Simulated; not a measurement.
# C2H8BNO2: single-point calculation

System: C2H8BNO2.
Method: RKS wB97X-V/cc-pVTZ.

The geometry was changed on purpose from one at this level: PBE0-D4/def2-TZVP. Figures and captions count atoms from 1; the log counts them from 0 in places.

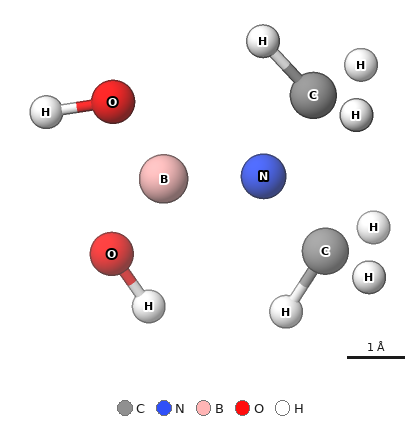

The input geometry (ball-and-stick view, seen at a tilt). Sticks are drawn by distance; a stretched bond gets none, so the picture shows separate pieces. Bond lengths as drawn: C–H 1.36 Å and H–O 1.20 Å.

Summary:

```json
{"quantity": "outcome", "value": "converged"}
{"quantity": "total energy", "value": "−8455.2086 eV"}
{"quantity": "SCF solution under orbital rotations", "value": "stable"}
{"quantity": "largest force (length of the vector)", "value": "6.136 eV/Å"}
{"quantity": "dipole moment", "value": "2.29 D"}
{"quantity": "hardware", "value": "4 threads of Arm Neoverse V2, 23 GiB of memory available, shared host"}
{"quantity": "wall time", "value": "9 s (CPU time 33 s)"}
{"quantity": "peak memory", "value": "1.1 GiB"}
```

The input:
```yaml
crystal:
  periodic: [false, false, false]
  atoms:
    - {symbol: C, position_ang: [-1.004680, -1.236535, 1.052990]}
    - {symbol: N, position_ang: [0.118734, -0.195050, 0.118598]}
    - {symbol: C, position_ang: [1.834516, -0.742057, 0.198867]}
    - {symbol: B, position_ang: [-0.358837, 1.234060, -0.807097]}
    - {symbol: O, position_ang: [0.853619, 2.117606, -1.645338]}
    - {symbol: O, position_ang: [-1.974760, 1.821582, -0.936657]}
    - {symbol: H, position_ang: [-2.293650, -0.795075, 0.976313]}
    - {symbol: H, position_ang: [-0.991046, -2.529620, 0.592454]}
    - {symbol: H, position_ang: [-0.667229, -1.271028, 2.383063]}
    - {symbol: H, position_ang: [2.623860, 0.092625, -0.528378]}
    - {symbol: H, position_ang: [2.289011, -0.753681, 1.493607]}
    - {symbol: H, position_ang: [1.971470, -2.013975, -0.297804]}
    - {symbol: H, position_ang: [0.374965, 3.053000, -2.222290]}
    - {symbol: H, position_ang: [-2.791973, 1.181774, -0.342450]}
basis:
  gaussian: {orbitals: cc-pVTZ, nuclear_model: gaussian}
hamiltonian: {xc: {name: wB97X-V}}
output: {forces: true}
```

Command:
```bash
dft run in.yaml --threads 4 --pin off --events-out ev --progress --plain --max-ram 11315MiB
```

Log:
```
Functional definition: wB97X-V
  name "wB97X-V"
  cite "Mardirossian & Head-Gordon, Phys. Chem. Chem. Phys. 16, 9904 (2014) doi:10.1039/C3CP54374A"
  cite "Becke, J. Chem. Phys. 107, 8554 (1997) doi:10.1063/1.475007"
  cite "Vydrov & Van Voorhis, J. Chem. Phys. 133, 244103 (2010) doi:10.1063/1.3521275"
  parameter omega = 0.3/bohr
  parameter cx = 0.167
  parameter cx1 = 0.603
  parameter cx2 = 1.194
  parameter css0 = 0.556
  parameter css1 = -0.257
  parameter cos0 = 1.219
  parameter cos1 = -1.850
  parameter b = 6.0
  parameter c = 0.01
  exchange = spin_sum(e_x_unif_sr(omega)*poly(b97_u_x, 1 - cx, cx1, cx2)) + cx*exact_x_sr(omega) + exact_x_lr(omega)
  correlation = spin_sum(e_c_pw_same_spin*poly(b97_u_same, css0, css1))
      + integral(e_c_pw_opposite_spin*poly(b97_u_opposite, cos0, cos1)) + vv10(b, c)
1529 factors; their error is unknown
366 factors; integrals over basis functions are off by at most 1.6e-5 eV
mean field evaluation 1: about -8447.4699 eV, gradient 6.3e1 eV
mean field evaluation 2: about -8443.2754 eV, gradient 8.3e1 eV
mean field evaluation 4: about -8455.2128 eV, gradient 2.8e0 eV
mean field evaluation 8: about -8455.2354 eV, gradient 1.1e-1 eV
mean field evaluation 16: about -8455.2086 eV, gradient 1.3e-3 eV
mean field -8455.20857804 eV, -310.7231840969 hartree, gradient 7.8e-5 eV, S^2 0.000000; 0 other end points of the search recorded, 0 dependent functions left out
the calculation of the forces begins
reference -8455.20857556 eV, -310.7231840056 hartree; 24, 24 occupied and 268, 268 virtual orbitals, 1529 factors
Total energy: -8455.20857556 eV, -310.7231840056 hartree
Atom 0 at    -1.004680    -1.236535     1.052990 Å, force    -0.333302    -0.351724     0.309837 eV/Å
Atom 1 at     0.118734    -0.195050     0.118598 Å, force    -0.030538     0.645147    -0.455170 eV/Å
Atom 2 at     1.834516    -0.742057     0.198867 Å, force     0.467956    -0.116276    -0.002353 eV/Å
Atom 3 at    -0.358837     1.234060    -0.807097 Å, force    -0.051927    -0.143479     0.109521 eV/Å
Atom 4 at     0.853619     2.117606    -1.645338 Å, force    -6.020154     1.159853     0.240680 eV/Å
Atom 5 at    -1.974760     1.821582    -0.936657 Å, force     1.481620    -4.544138     2.939262 eV/Å
Atom 6 at    -2.293650    -0.795075     0.976313 Å, force     4.551149    -1.291790     0.082838 eV/Å
Atom 7 at    -0.991046    -2.529620     0.592454 Å, force     0.138930     4.536104     1.379065 eV/Å
Atom 8 at    -0.667229    -1.271028     2.383063 Å, force    -0.948179     0.307672    -4.637308 eV/Å
Atom 9 at     2.623860     0.092625    -0.528378 Å, force    -3.044878    -2.739134     2.467259 eV/Å
Atom 10 at     2.289011    -0.753681     1.493607 Å, force    -1.812766     0.140290    -4.372842 eV/Å
Atom 11 at     1.971470    -2.013975    -0.297804 Å, force    -0.745163     4.376330     1.649025 eV/Å
Atom 12 at     0.374965     3.053000    -2.222290 Å, force     1.825622    -4.763587     3.046137 eV/Å
Atom 13 at    -2.791973     1.181774    -0.342450 Å, force     4.521629     2.784733    -2.755952 eV/Å
Dipole moment:    -0.141458    -0.360519     0.278427 e Å
```

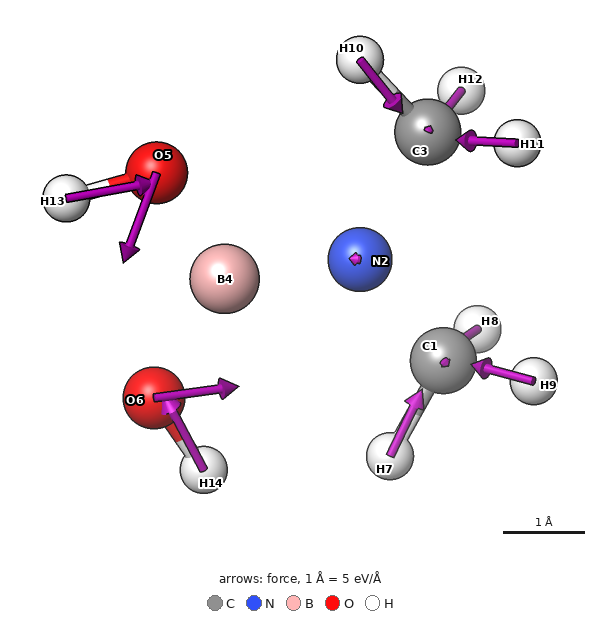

Forces on the atoms as pink arrows (ball-and-stick view, seen at a tilt; atoms are numbered from 1 in the order of the input); the smallest are left out. The largest act on O5 (6.14 eV/Å); H14 (5.98 eV/Å); H13 (5.94 eV/Å); O6 (5.61 eV/Å), among others. The geometry is not a stationary point of this energy.
